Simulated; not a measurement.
# C₂HClOSe: inputs that go wrong

3 inputs were typed for C₂HClOSe. Each is run as it stands; the log then has to tell whether the result can be used.

Computed with an electronic-structure code, Gaussian basis. Level: the settings change from run to run.

## (1) The relaxed structure

The structure was relaxed beforehand with PBE0-D4 in a triple-zeta def2 set.

6 atoms, charge 0, spin multiplicity 1.

Atoms are counted from 1 here; the program's logs count them from 0.

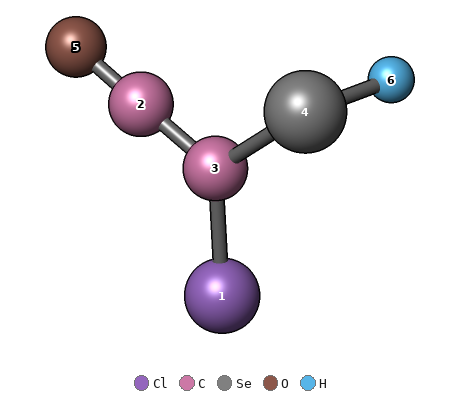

The geometry (chlorine purple, carbon pink, selenium grey, oxygen brown, hydrogen blue); atoms are numbered from 1 in the order of the file.

Geometry (Å):

```
Cl    1.5274   -0.6463   -1.3514
C    -0.0447   -0.9451    0.7496
C     0.4263   -0.0990   -0.1410
Se   -0.1483    1.6765    0.0671
O    -0.4648   -1.6729    1.5413
H    -1.2538    1.6231   -0.9117
```

## (2) Try 1

Input file in.yaml:

```yaml
crystal:
  periodic: [false, false, false]
  atoms:
    - {symbol: Cl, position_ang: [3.360279, -1.421966, -2.973122]}
    - {symbol: C, position_ang: [-0.098345, -2.079273, 1.649050]}
    - {symbol: C, position_ang: [0.937763, -0.217902, -0.310160]}
    - {symbol: Se, position_ang: [-0.326287, 3.688288, 0.147682]}
    - {symbol: O, position_ang: [-1.022506, -3.680454, 3.390780]}
    - {symbol: H, position_ang: [-2.758286, 3.570725, -2.005650]}
basis:
  gaussian: {orbitals: def2-TZVPD}
hamiltonian: {xc: {name: wB97X}}
accuracy: high
```

On the command line:

```console
$ dft run in.yaml --threads 4 --pin off --events-out ev --progress --plain --max-ram 10444MiB
```

Output:

```text
Functional definition: wB97X
  name "wB97X"
  cite "Chai & Head-Gordon, J. Chem. Phys. 128, 084106 (2008) doi:10.1063/1.2834918"
  cite "Becke, J. Chem. Phys. 107, 8554 (1997) doi:10.1063/1.475007"
  parameter omega = 0.3/bohr
  parameter cx = 0.157706
  parameter cx1 = 0.726479
  parameter cx2 = 1.04760
  parameter cx3 = -5.70635
  parameter cx4 = 13.2794
  parameter css1 = -4.33879
  parameter css2 = 18.2308
  parameter css3 = -31.7430
  parameter css4 = 17.2901
  parameter cos1 = 2.37031
  parameter cos2 = -11.3995
  parameter cos3 = 6.58405
  parameter cos4 = -3.78132
  # The coefficients of nought are those of the uniform gas.
  exchange = spin_sum(e_x_unif_sr(omega)*poly(b97_u_x, 1 - cx, cx1, cx2, cx3, cx4)) + cx*exact_x_sr(omega)
      + exact_x_lr(omega)
  correlation = spin_sum(e_c_pw_same_spin*poly(b97_u_same, 1, css1, css2, css3, css4))
      + integral(e_c_pw_opposite_spin*poly(b97_u_opposite, 1, cos1, cos2, cos3, cos4))
3197 factors; integrals over basis functions are off by at most 5.0e-8 eV
820 factors; integrals over basis functions are off by at most 1.5e-9 eV
mean field evaluation 1: about -81921.0315 eV, gradient 1.0e2 eV
mean field evaluation 2: about -81209.3158 eV, gradient 3.4e2 eV
mean field evaluation 4: about -81690.7584 eV, gradient 2.5e2 eV
mean field evaluation 8: about -81975.0020 eV, gradient 8.6e0 eV
mean field evaluation 16: about -81977.6147 eV, gradient 2.1e-3 eV
mean field evaluation 32: about -81977.0973 eV, gradient 7.9e0 eV
mean field -81977.61466958 eV, -3012.6217726840 hartree, gradient 3.2e-8 eV, S^2 0.000000; 6 other end points of the search recorded, 0 dependent functions left out
reference -81977.61466235 eV, -3012.6217724186 hartree; 36, 36 occupied and 190, 190 virtual orbitals, 3197 factors
Total energy: -81977.61466235 eV, -3012.6217724186 hartree
```

Wall time 36 s (4 threads of Intel Xeon Platinum 8488C, shared host); peak memory 1.6 GiB.

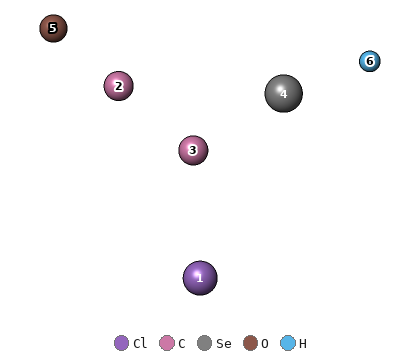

The geometry of this input.

What is wrong: It ended without an error, which proves nothing about the input. The geometry is stretched to more than twice its size. The shortest distance is 2.54 Å (C2–O5), against 1.15 Å in the relaxed molecule. Its energy is no property of the relaxed molecule. Fix: use the relaxed coordinates.

## (3) Try 2

Input file in.yaml:

```yaml
crystal:
  periodic: [false, false, false]
  atoms:
    - {symbol: Cl, position_ang: [1.546983, -0.612106, -1.558274]}
    - {symbol: C, position_ang: [-0.124279, -1.021815, 0.797482]}
    - {symbol: C, position_ang: [0.348424, -0.001954, -0.272971]}
    - {symbol: Se, position_ang: [-0.212159, 1.551693, -0.051672]}
    - {symbol: O, position_ang: [-0.577877, -1.635481, 1.534395]}
    - {symbol: H, position_ang: [-1.316345, 1.884041, -0.990154]}
basis:
  gaussian: {orbitals: cc-pVTZ, fitting: {mean_field: cc-pVTZ-jkfit}}
hamiltonian: {xc: {name: wB97X-V}}
relax: {f_tol: 0.0001, max_steps: 2}
output: {forces: true}
```

Same command.

Output:

```text
Functional definition: wB97X-V
  name "wB97X-V"
  cite "Mardirossian & Head-Gordon, Phys. Chem. Chem. Phys. 16, 9904 (2014) doi:10.1039/C3CP54374A"
  cite "Becke, J. Chem. Phys. 107, 8554 (1997) doi:10.1063/1.475007"
  cite "Vydrov & Van Voorhis, J. Chem. Phys. 133, 244103 (2010) doi:10.1063/1.3521275"
  parameter omega = 0.3/bohr
  parameter cx = 0.167
  parameter cx1 = 0.603
  parameter cx2 = 1.194
  parameter css0 = 0.556
  parameter css1 = -0.257
  parameter cos0 = 1.219
  parameter cos1 = -1.850
  parameter b = 6.0
  parameter c = 0.01
  exchange = spin_sum(e_x_unif_sr(omega)*poly(b97_u_x, 1 - cx, cx1, cx2)) + cx*exact_x_sr(omega) + exact_x_lr(omega)
  correlation = spin_sum(e_c_pw_same_spin*poly(b97_u_same, css0, css1))
      + integral(e_c_pw_opposite_spin*poly(b97_u_opposite, cos0, cos1)) + vv10(b, c)
595 factors; integrals over basis functions are off by at most 7.1e-1 eV
595 factors; integrals over basis functions are off by at most 7.3e-7 eV
mean field evaluation 1: about -81997.6835 eV, gradient 3.4e1 eV
mean field evaluation 2: about -81997.2068 eV, gradient 4.1e1 eV
mean field evaluation 4: about -81999.6608 eV, gradient 2.2e0 eV
mean field evaluation 8: about -81999.6805 eV, gradient 5.6e-2 eV
mean field evaluation 16: about -81999.6806 eV, gradient 1.2e-4 eV
mean field -81999.68056343 eV, -3013.4326793264 hartree, gradient 5.0e-5 eV, S^2 0.000000; 0 other end points of the search recorded, 0 dependent functions left out
the calculation of the forces begins
reference -81999.68056183 eV, -3013.4326792676 hartree; 36, 36 occupied and 145, 145 virtual orbitals, 595 factors
relax step   1: F+E_penalty+E_count = -81999.68056343 eV  Δ(F+E_penalty+E_count) = +0.000e0 eV  max|allowed force component| = 1.316e1 eV/Å  Δτ_max = 0.0000 Å  (31 SCF iters, accepted)
these checks for a lower state are left out or cut short: starts, cluster_reference, orbital_swaps, neighbouring_geometries, increment
595 factors; integrals over basis functions are off by at most 7.3e-1 eV
595 factors; integrals over basis functions are off by at most 6.1e-7 eV
mean field -82001.56782953 eV, -3013.5020350764 hartree, gradient 2.0e-5 eV, S^2 0.000000; 0 other end points of the search recorded, 0 dependent functions left out
the calculation of the forces begins
reference -82001.56782795 eV, -3013.5020350182 hartree; 36, 36 occupied and 145, 145 virtual orbitals, 595 factors
relax step   2: F+E_penalty+E_count = -82001.56782953 eV  Δ(F+E_penalty+E_count) = -1.887e0 eV  max|allowed force component| = 5.784e0 eV/Å  Δτ_max = 0.1520 Å  (38 SCF iters, accepted)
Error: geometry relaxation did not converge after 2 steps: max|allowed force component| = 5.78e0 eV/Å (threshold 1.0e-4). Raise `relax.max_steps` over both its present limit and 2, loosen `relax.f_tol`, or start from a geometry closer to equilibrium. Where this run's directory can be resumed (`checkpoint.write`), a resume goes on for up to `relax.max_steps` more
```

Wall time 6.5 s (4 threads of Intel Xeon Platinum 8488C, shared host); peak memory 0.58 GiB.

Diagnosis: It stopped unconverged. The relaxation is allowed too few steps for its threshold. The start was also shaken off the relaxed geometry, so there is far to go. Cure: raise relax.max_steps.

## (4) Try 3

Input file in.yaml:

```yaml
crystal:
  periodic: [false, false, false]
  atoms:
    - {symbol: Cl, position_ang: [1.527400, -0.646348, -1.351419]}
    - {symbol: C, position_ang: [-0.044702, -0.945124, 0.749568]}
    - {symbol: C, position_ang: [0.426256, -0.099046, -0.140982]}
    - {symbol: Se, position_ang: [-0.148312, 1.676495, 0.067128]}
    - {symbol: O, position_ang: [-0.464775, -1.672934, 1.541264]}
    - {symbol: D, position_ang: [-1.253766, 1.623057, -0.911659]}
basis:
  gaussian: {orbitals: STO-3G}
hamiltonian: {xc: {name: RPBE}, pseudopotentials: {relativity: scalar}}
accuracy: high
scf: {lower_state_search: light}
output: {forces: true}
```

Launched as before.

Output:

```text
Error: YAML parse error: error: line 9 column 16: `D` is not an element symbol (H … Og, case-exact)
  --> <input>:9:16
   |
 7 |     - {symbol: Se, position_ang: [-0.148312, 1.676495, 0.067128]}
 8 |     - {symbol: O, position_ang: [-0.464775, -1.672934, 1.541264]}
 9 |     - {symbol: D, position_ang: [-1.253766, 1.623057, -0.911659]}
   |                ^ `D` is not an element symbol (H … Og, case-exact)
10 | basis:
11 |   gaussian: {orbitals: STO-3G}
   |
```

It took 0.05 s on 4 threads of Intel Xeon Platinum 8488C, shared host.

Diagnosis: Refused before any calculation. An element symbol is wrong. Fix: correct the symbol.

## (5) Summary

```tsv
try	level	ended	cause	time
1	wB97X/def2-TZVPD	converged	the geometry is stretched to more than twice its size	36 s
2	wB97X-V/cc-pVTZ	not converged	the relaxation is allowed too few steps for its threshold	6.5 s
3	RPBE/STO-3G	refused	an element symbol is wrong	0.05 s
```

**Reading.** 1 converged, 1 not converged, 1 refused. A refusal costs next to no computing time. The dangerous case is the input that converges on a wrong geometry, charge, spin, basis or grid: often only a look at the input shows it.
